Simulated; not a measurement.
# CHSi (doublet): wave-function methods side by side at distance Si1–C2 = 3.157 Å, 6-31G, part 3 of 3

Gaussian basis; 6-31G, core rule «outside noble gas», up to 6 orbitals frozen.

### Step 13. CASSCF and MRCISD+Q, 9 electrons in 9 orbitals

File in.yaml:

```yaml
crystal:
  periodic: [false, false, false]
  atoms:
    - {symbol: Si, position_ang: [0.000000, 0.000000, 0.552489]}
    - {symbol: C, position_ang: [0.000000, 0.000000, -2.604511]}
    - {symbol: H, position_ang: [0.000000, 0.000000, 2.052022]}
basis:
  gaussian: {orbitals: 6-31G}
magnetization: {spin_polarized: false, initial_magnetization: 1}
correlation: {method: fic_mrcisd_q, electrons: outside_noble_gas, active_space: {window: {electrons: 9, orbitals: 9}, shells: [{species: C, l: s, shell: 2}, {species: C, l: p, shell: 2}, {species: H, l: s, shell: 1}, {species: Si, l: s, shell: 3}, {species: Si, l: p, shell: 3}]}}
```

Started as:

```bash
$ dft run in.yaml --threads 1 --pin off --events-out ev --progress --plain --max-ram 2393MiB
```

Log (excerpt; [...] marks lines left out):

```text
Functional definition: HF
  name "HF"
  cite "Fock, Z. Phys. 61, 126 (1930) doi:10.1007/BF01340294"
  parent pbe
[...]
497 factors; integrals over basis functions are off by at most 7.6e-8 eV
[...]
mean field -8897.65495233 eV, -326.9827884509 hartree, gradient 1.2e-6 eV, S^2 0.750000; 18 other end points of the search recorded, 0 dependent functions left out
[...]
contracted CI cycle   6: correlation -0.98824742 eV, -0.0363174229 hartree, residual 5.38e-3 eV
contracted CI cycle   7: correlation -0.98824804 eV, -0.0363174455 hartree, residual 1.52e-3 eV
contracted CI cycle   8: correlation -0.98824808 eV, -0.0363174471 hartree, residual 4.05e-4 eV
state -8901.37621823 eV, -327.1195424505 hartree; corrected -8902.38896423 eV, -327.1567601796 hartree
Total energy: -8902.38896423 eV, -327.1567601796 hartree
Checks for a lower state left out: starts, orbital_swaps
```

Run time: 6.5 s. Hardware: 1 thread of Arm Neoverse V1, shared host; peak memory 0.28 GiB.

From the report: 3,960 determinants; active occupations 1.97, 1.96, 1.95, 1.16, 1.00, 0.84, 0.05, 0.04, 0.03.

### Step 14. CASSCF and NEVPT2, 9 electrons in 9 orbitals

File in.yaml:

```yaml
crystal:
  periodic: [false, false, false]
  atoms:
    - {symbol: Si, position_ang: [0.000000, 0.000000, 0.552489]}
    - {symbol: C, position_ang: [0.000000, 0.000000, -2.604511]}
    - {symbol: H, position_ang: [0.000000, 0.000000, 2.052022]}
basis:
  gaussian: {orbitals: 6-31G}
magnetization: {spin_polarized: false, initial_magnetization: 1}
correlation: {method: sc_nevpt2, electrons: outside_noble_gas, active_space: {window: {electrons: 9, orbitals: 9}, shells: [{species: C, l: s, shell: 2}, {species: C, l: p, shell: 2}, {species: H, l: s, shell: 1}, {species: Si, l: s, shell: 3}, {species: Si, l: p, shell: 3}]}}
```

Launched as before.

Log (excerpt; [...] marks lines left out):

```text
Functional definition: HF
  name "HF"
  cite "Fock, Z. Phys. 61, 126 (1930) doi:10.1007/BF01340294"
  parent pbe
[...]
497 factors; integrals over basis functions are off by at most 7.6e-8 eV
[...]
mean field -8897.65495233 eV, -326.9827884509 hartree, gradient 1.2e-6 eV, S^2 0.750000; 18 other end points of the search recorded, 0 dependent functions left out
reference -8897.65495233 eV, -326.9827884509 hartree; 11, 10 occupied and 13, 14 virtual orbitals, 497 factors
state -8901.37621823 eV, -327.1195424505 hartree
state -8901.37621823 eV, -327.1195424505 hartree; corrected -8902.03681499 eV, -327.1438189337 hartree
Total energy: -8902.03681499 eV, -327.1438189337 hartree
Checks for a lower state left out: starts, orbital_swaps
```

Wall time 4.9 s (1 thread of Arm Neoverse V1, shared host).

From the report: 3,960 determinants; active occupations 1.97, 1.96, 1.95, 1.16, 1.00, 0.84, 0.05, 0.04, 0.03.

### Step 15. Full CI

File in.yaml:

```yaml
crystal:
  periodic: [false, false, false]
  atoms:
    - {symbol: Si, position_ang: [0.000000, 0.000000, 0.552489]}
    - {symbol: C, position_ang: [0.000000, 0.000000, -2.604511]}
    - {symbol: H, position_ang: [0.000000, 0.000000, 2.052022]}
basis:
  gaussian: {orbitals: 6-31G}
magnetization: {spin_polarized: false, initial_magnetization: 1}
correlation: {method: fci, electrons: outside_noble_gas}
```

Same command.

Log (excerpt; [...] marks lines left out):

```text
Functional definition: HF
  name "HF"
  cite "Fock, Z. Phys. 61, 126 (1930) doi:10.1007/BF01340294"
  parent pbe
[...]
497 factors; integrals over basis functions are off by at most 7.6e-8 eV
[...]
mean field -8897.65495233 eV, -326.9827884509 hartree, gradient 1.2e-6 eV, S^2 0.750000; 18 other end points of the search recorded, 0 dependent functions left out
[...]
reference -8897.65495233 eV, -326.9827884509 hartree; 5, 4 occupied and 13, 14 virtual orbitals, 497 factors
state -8902.41034892 eV, -327.1575460524 hartree
6 core orbitals not correlated: weight in the atoms' cores, before any rotation towards them, 1.000 or more for the frozen orbitals, at most 0.000 for the correlated occupied ones
state -8902.41031332 eV, -327.1575447441 hartree
Total energy: -8902.41034892 eV, -327.1575460524 hartree
```

It took 8.8 min on 1 thread of Arm Neoverse V1, shared host; peak memory 1.1 GiB.

From the report: 6,554,240 determinants, symmetry B1.

### Step 16. Natural occupations

Natural occupations of the FCI state about the gap (report; correlated orbitals 1 to 10): 1.968, 1.950, 1.923, 1.181, 0.989, 0.812, 0.059, 0.045, 0.032, 0.011. The count of effectively unpaired electrons, Σ n²(2 − n)², is 2.93; a single determinant of this spin has 1.

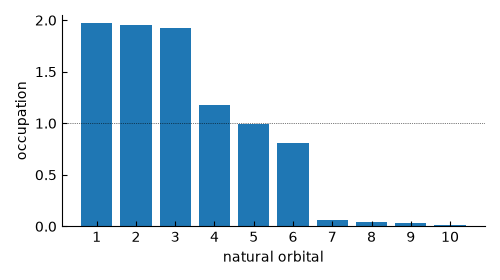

Natural occupations of the FCI state.

### Step 17. All levels against the top one

The yardstick is full CI for this spin, exact in this basis with these frozen cores. Rows without a time come out of other runs: HF, MP2 and CCSD of CCSD(T), CCSDT of CCSDT(Q), CASSCF and MRCISD of the multireference runs. The times of RCCSD(T), UCCSD(T) include forces.

Differences are taken before rounding.

```csv
method,energy from the lowest RHF (kJ/mol),from FCI (kJ/mol),time
UHF,-232.6,+226.2,
RMP2,-244.2,+214.7,
UMP2,-376.8,+82.0,
CISD,-269.7,+189.2,1.4 s
RCCSD,-448.4,+10.5,
UCCSD,-452.3,+6.6,
RCCSD(T),-456.3,+2.6,4.8 s
UCCSD(T),-455.1,+3.8,4.8 s
BCCD(T),-455.0,+3.8,5 s
RCCSDT,-457.8,+1.0,
UCCSDT,-458.0,+0.8,
CISDTQ,-450.8,+8.1,18 s
RCCSDT(Q),-459.0,-0.1,14 s
UCCSDT(Q),-458.5,+0.3,14 s
RCCSDTQ,-458.7,+0.1,2.5 min
CASSCF pair,-227.6,+231.2,
NEVPT2 pair,-375.8,+83.0,2.5 s
CASSCF valence,-359.1,+99.8,
NEVPT2 valence,-422.8,+36.0,4.9 s
MRCISD valence,-454.4,+4.4,
MRCISD+Q valence,-456.8,+2.1,6.5 s
FCI,-458.8,0,8.8 min
```

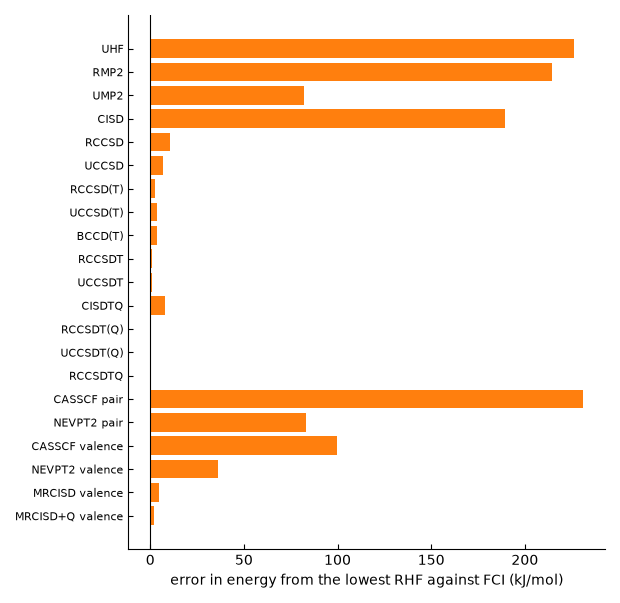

How far each level lands from FCI.

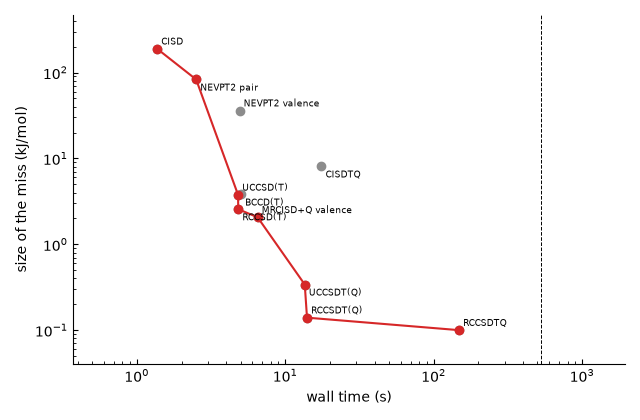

Miss against cost. Red marks the levels that no quicker level drawn beats (of those quicker than the yardstick), and the dashed line is the time of FCI. Misses under 0.1 kJ/mol are drawn at that value. Times are from a shared host.

Not comparable, so not listed: CASSCF and MRCISD+Q, 3 electrons in 3 orbitals (they don't share determinant, frozen orbitals or solution with the rows shown, or repeat one).

Left out of the table: RHF (another determinant or state than the rows shown).

The program flags RCCSD(T), BCCD(T), RCCSDT(Q), RCCSDTQ as in doubt (see the logs), so those rows may rest on another solution; read them beside their warnings.

### Step 18. What came out

What follows sums up all 3 parts.

```
                         quantity                                                                                         value
         FCI below the RHF energy                                                                                    -4.7555 eV
                    RMP2 from FCI                                                                                 +214.7 kJ/mol
                    UMP2 from FCI                                                                                  +82.0 kJ/mol
                   RCCSD from FCI                                                                                  +10.5 kJ/mol
                RCCSD(T) from FCI                                                                                   +2.6 kJ/mol
                UCCSD(T) from FCI                                                                                   +3.8 kJ/mol
               RCCSDT(Q) from FCI                                                                                   -0.1 kJ/mol
               UCCSDT(Q) from FCI                                                                                   +0.3 kJ/mol
             NEVPT2 pair from FCI                                                                                  +83.0 kJ/mol
          NEVPT2 valence from FCI                                                                                  +36.0 kJ/mol
        MRCISD+Q valence from FCI                                                                                   +2.1 kJ/mol
levels within 1 kcal/mol (43 meV)  RCCSD(T), UCCSD(T), BCCD(T), RCCSDT, UCCSDT, RCCSDT(Q), UCCSDT(Q), RCCSDTQ, MRCISD+Q valence
                    T1 diagnostic                                                                                         0.262
   effectively unpaired electrons                                                                                          2.93
```

In words: RCCSD(T) misses by +2.6 kJ/mol, 0.6 % of the correlation energy. The occupations show strong static correlation (2.9 unpaired electrons where one determinant has 1). Coupled cluster on one determinant still stays close here. Of the multireference levels listed MRCISD+Q valence comes nearest in total energy (+2.1 kJ/mol), which doesn't show that its space is the better one. Coupled cluster took another determinant than the lowest Hartree-Fock one. These misses are within one basis, not against nature; the frozen cores of restricted and unrestricted runs differ, which can shift their rows.

RCCSDTQ reaches 0.1 kJ/mol from the reference in 2.5 min, where FCI took 8.8 min; the quickest level in the cost chart, CISD, takes 1.4 s and misses by 189.2 kJ/mol.
